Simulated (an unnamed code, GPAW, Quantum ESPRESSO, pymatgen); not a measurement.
# TiSb2: relaxed cells against the measured structure, part 2 of 2

A determination of TiSb2 (doi:10.1021/ic070284p, 2007; from the Crystallography Open Database) has the symmetry I4/mcm by its coordinates and, in the standard setting, a = 6.6600 Å, c = 5.8180 Å, at 293 K. Of 1 other database entry left by a screen for date, conditions and known doubts (one for each paper, copies merged, outliers from papers on other subjects dropped), 1 agrees within 0.3 % on the edges; its volume differs by -0.4 %. The calculations give a static lattice, without the thermal and zero-point expansion that the measured cell holds, so a cell somewhat smaller than measured can be the better one. How near does each level of theory come, and at what cost?

Plane-wave DFT relaxations.

So far, conv a (Å): step 2 (PBEsol, the base run) 6.64; step 3 (LDA) 6.58; step 5 (r2SCAN, cutoff 500 eV) 6.70.

## 6. r2SCAN+rVV10

Level of this step: DFT, r2SCAN+rVV10, plane waves, PAW files of the set soft_1, scalar-relativistic, no spin, cell and ions relaxed at zero pressure, no thermal or zero-point expansion; PAW set soft_1 (unnamed code).

Semilocal functionals miss long-range dispersion, so an attractive term is added, which should shrink the cell. rVV10 is a nonlocal functional of the density, not a sum over atom pairs. The cutoff is 500 eV.

input.yaml reads:

```yaml
crystal:
  lattice:
    - [-3.33, 3.33, 2.909]
    - [3.33, -3.33, 2.909]
    - [3.33, 3.33, -2.909]
  atoms:
    - { symbol: Ti, position: [0.25, 0.25, 0.0] }
    - { symbol: Ti, position: [0.75, 0.75, 0.0] }
    - { symbol: Sb, position: [0.65156, 0.15156, 0.80312] }
    - { symbol: Sb, position: [0.15156, 0.34844, 0.5] }
    - { symbol: Sb, position: [0.34844, 0.84844, 0.19688] }
    - { symbol: Sb, position: [0.84844, 0.65156, 0.5] }
kpoints:
  mp_grid: { grid: [8, 8, 8] }
scf:
  occupations: { method: fermi_dirac, width: 0.05 }
hamiltonian:
  xc: r2scan
  pseudopotentials: { kind: paw, paw: { folder: soft_1 } }
  dispersion: rvv10
relax:
  f_tol: 0.01
  max_steps: 60
  cell: { stress_tol: 0.02 }
output:
  forces: true
  stress: true
```

On the command line:

```
> dft run input.yaml --threads 4 --pin off --max-ram 10240MiB --backend cpu --events-out ev --progress --plain --runs-dir out
```

Numbers of over 12 decimals in the logs are rounded to 6 here.

The log of the run:

```text
[...]
Crystal: 6 atoms, lattice volume = 129.030 Å³
Basis set: ecut = 500 eV, 3251 PW (Γ), exchange–correlation on 192×192×192 points (64 copies of the dense FFT grid, shifted against one another)
Bands: 51, of which v1, the nominal top of the filled ones, is band 42 counted from 1 (41 counted from 0)
Symmetry: 16 space group operations
[...]
k-points: 59 of 512
[...]
cell:  # Å, volume = 128.6214 Å³
    - [-3.336869, 3.336869, 2.887852]
    - [3.336869, -3.336869, 2.887852]
    - [3.336869, 3.336869, -2.887852]
  atoms:
    - { symbol: Ti, position: [0.250000, 0.250000, 0] }
    - { symbol: Ti, position: [0.750000, 0.750000, 0] }
    - { symbol: Sb, position: [0.651934, 0.151934, 0.803867] }
    - { symbol: Sb, position: [0.151934, 0.348066, 0.5] }
    - { symbol: Sb, position: [0.348066, 0.848066, 0.196133] }
    - { symbol: Sb, position: [0.848066, 0.651934, 0.500000] }
[key lines of the parts left out:]
SCF converged after 6 iterations
Free energy (F): -30999.010628 eV
Fermi energy:    13.883917 eV
P = ⅓ Tr σ = 0.0018 GPa (0.018 kbar)
```

Run time: 80 s. Hardware: 4 threads of Arm Neoverse V1, shared host; peak memory 1.2 GiB.

Conventional cell: a = 6.6737 Å (+0.21 %), c = 5.7757 Å (-0.73 %); volume 21.437 Å³ an atom.

r2SCAN+rVV10: volume error -0.3 %, against +0.9 % for r2SCAN; the edges move by 0.53 % at most.

## 7. PBEsol-D3(BJ)

Semilocal functionals miss long-range dispersion, so an attractive term is added, which should shrink the cell.

input.yaml, as its differences from that of step 6:

```diff
@@ -17,5 +17,5 @@
 hamiltonian:
-  xc: r2scan
-  pseudopotentials: { kind: paw, paw: { folder: soft_1 } }
-  dispersion: rvv10
+  xc: pbesol
+  pseudopotentials: { kind: paw, paw: { folder: soft_1 }, xc_functional: pbe }
+  dispersion: d3bj
 relax:
```

The log of the run:

```text
[...]
Crystal: 6 atoms, lattice volume = 129.030 Å³
Basis set: ecut = 420 eV, 2513 PW (Γ), exchange–correlation on 80×80×80 points (8 copies of the dense FFT grid, shifted against one another)
Bands: 51, of which v1, the nominal top of the filled ones, is band 42 counted from 1 (41 counted from 0)
Symmetry: 16 space group operations
[...]
k-points: 59 of 512
[...]
cell:  # Å, volume = 119.9636 Å³
    - [-3.272078, 3.272078, 2.801188]
    - [3.272078, -3.272078, 2.801188]
    - [3.272078, 3.272078, -2.801188]
  atoms:
    - { symbol: Ti, position: [0.25, 0.25, 0] }
    - { symbol: Ti, position: [0.750000, 0.750000, 0] }
    - { symbol: Sb, position: [0.653269, 0.153269, 0.806538] }
    - { symbol: Sb, position: [0.153269, 0.346731, 0.500000] }
    - { symbol: Sb, position: [0.346731, 0.846731, 0.193462] }
    - { symbol: Sb, position: [0.846731, 0.653269, 0.500000] }
[key lines of the parts left out:]
SCF converged after 6 iterations
Free energy (F): -30586.966693 eV
Fermi energy:    15.045546 eV
P = ⅓ Tr σ = 0.0098 GPa (0.098 kbar)
```

Run time: 33 s. Hardware: 4 threads; peak memory 0.67 GiB.

Conventional cell: a = 6.5442 Å (-1.74 %), c = 5.6024 Å (-3.71 %); volume 19.994 Å³ an atom.

PBEsol-D3(BJ): volume error -7.0 %, against -2.5 % for PBEsol; the edges move by 1.92 % at most.

## 8. Side by side

| run | Δa (%) | Δc (%) | c/a | ΔV (%) | largest atom shift from the start (Å) | wall time |
| --- | --- | --- | --- | --- | --- | --- |
| PBEsol | -0.36 | -1.82 | 0.8608 | -2.5 | 0.014 | 38 s |
| LDA | -1.21 | -2.53 | 0.8619 | -4.9 | 0.016 | 35 s |
| r2SCAN | +0.54 | -0.19 | 0.8672 | +0.9 | 0.003 | 64 s |
| r2SCAN+rVV10 | +0.21 | -0.73 | 0.8654 | -0.3 | 0.004 | 80 s |
| PBEsol-D3(BJ) | -1.74 | -3.71 | 0.8561 | -7.0 | 0.016 | 33 s |

The measured c/a is 0.8736. Shifts are changes of fractional coordinates times the final cell. The unnamed code times are on 4 threads of Arm Neoverse V1, shared host.

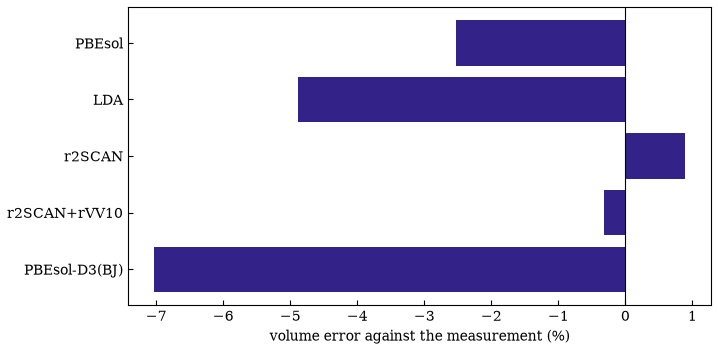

Volume error of each run; bars to the left are cells smaller than measured.

## 9. Results

```
measured volume                            : 21.505 Å³ an atom
range over the levels shown, base settings : -7.0 to +0.9 %
a, r2SCAN+rVV10                            : 6.6737 Å (measured 6.6600 Å)
c, r2SCAN+rVV10                            : 5.7757 Å (measured 5.8180 Å)
```

Among the levels shown here at base settings, nearest the measured volume is r2SCAN+rVV10 (-0.3 %) and furthest PBEsol-D3(BJ) (-7.0 %). Thermal and zero-point motion add to the measured volume, from a few tenths of a percent in stiff or open networks to a few percent in soft salts, soft metals and crystals of the lightest elements, and a static lattice lacks it, so the fair target lies somewhat below the measured value, by an amount that wasn't calculated. The other entries differ from the reference by up to 0.4 % in volume. The order among levels that lie close together is therefore not settled, and convergence was looked at for the base level at most. PBEsol adds 2.4 points of volume to LDA, and both lie below the measurement. Dispersion changes the volume by -1.2 points in r2SCAN+rVV10 and -4.5 points in PBEsol-D3(BJ). Pairwise terms ignore metallic screening; in a metal they tend to overbind, and a gain from them may be a cancelling of errors. Among the unnamed-code levels shown, wall times run from 33 s (PBEsol-D3(BJ)) to 80 s (r2SCAN+rVV10); they depend on the number of relaxation steps and on a shared host as well as on the functional. The series held 17 more runs that this account leaves out, of which 6 used unsound settings on purpose and 3 others didn't finish. A further level at base settings is among them, so «nearest», «furthest» and the ranges hold for the levels shown alone.

[Logs are printed without paths, hosts, clocks, repeated set-up lines and the standing remarks that a program may print on its own settings, such as how far it seeks lower states.]

[Hosts, paths, dates, database ids (printed as entryN), source tags and the programs' standing remarks are cut or masked in the printed files.]

[Quantum ESPRESSO's closing line is left out.]

[This study's Quantum ESPRESSO runs used version 7.5.]
